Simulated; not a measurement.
Two G0W0 runs on GaAs (F-43m).

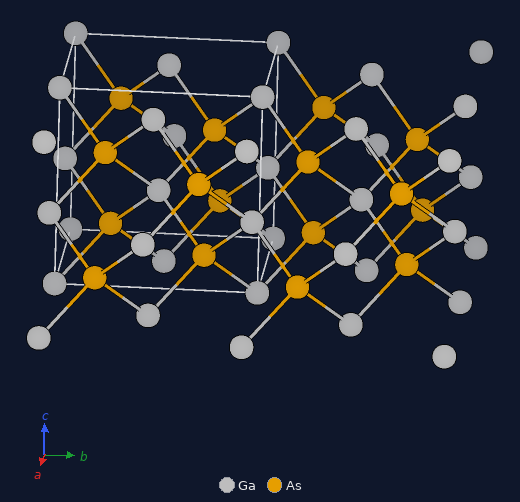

The structure (gallium light grey, arsenic orange). Bonds to atoms that aren't drawn are left out. 2×2×1 conventional cells are drawn. Some periodic images of atoms are drawn too.

```xyz
2
Lattice="0.0000 2.8268 2.8268 2.8268 0.0000 2.8268 2.8268 2.8268 0.0000" Properties=species:S:1:pos:R:3 pbc="T T T"
Ga    0.0000    0.0000    0.0000
As    1.4134    1.4134    1.4134
```

The cell and positions come from the Crystallography Open Database and are kept as given unless a step says otherwise.

The first (start PBE, 6×6×6 mesh, 533 empty bands, screening to 100 eV, PAW set soft_1 files; 1 × NVIDIA H100 80GB HBM3 (shared by 6 runs) with 3 threads of AMD EPYC 7R13 (Zen 3), shared host) gave, on its mesh: starting gap 0.52 eV, G0W0 gap 1.20 eV, RPA ε∞ (mean) 50.17, 30 s.

Question: The second changes files from PAW set soft_1 to hard PAW and empty bands from 533 to 102. What does it give?

It gave: starting gap 0.52 eV, G0W0 gap 1.31 eV, RPA ε∞ (mean) 49.68, 22 s. The G0W0 gap moves by +0.11 eV, +0.002 eV from the start and +0.11 eV from the correction. Σc changes by +0.10 eV at the valence top and +0.21 eV at the conduction bottom, and Σx − Vxc between them by −0.0001 eV.

Limits: not at the basis limit; mesh may overstate the screening; no spin-orbit coupling; coarse k mesh.

[Paths, hosts, dates, memory and timing lines, banners, echoed tables and standing remarks are left out of the program output.]

[Logs are printed without paths, hosts, clocks, repeated set-up lines and the standing remarks that a program may print on its own settings, such as how far it seeks lower states.]

[Runs of the session that timed out or met a known fault of the program may be left out.]

[Cells called generated may have been cut or substituted from an entry of the Crystallography Open Database or the Materials Project.]

[Hosts, paths, dates, database ids (printed as entryN), source tags and the programs' standing remarks are cut or masked in the printed files.]
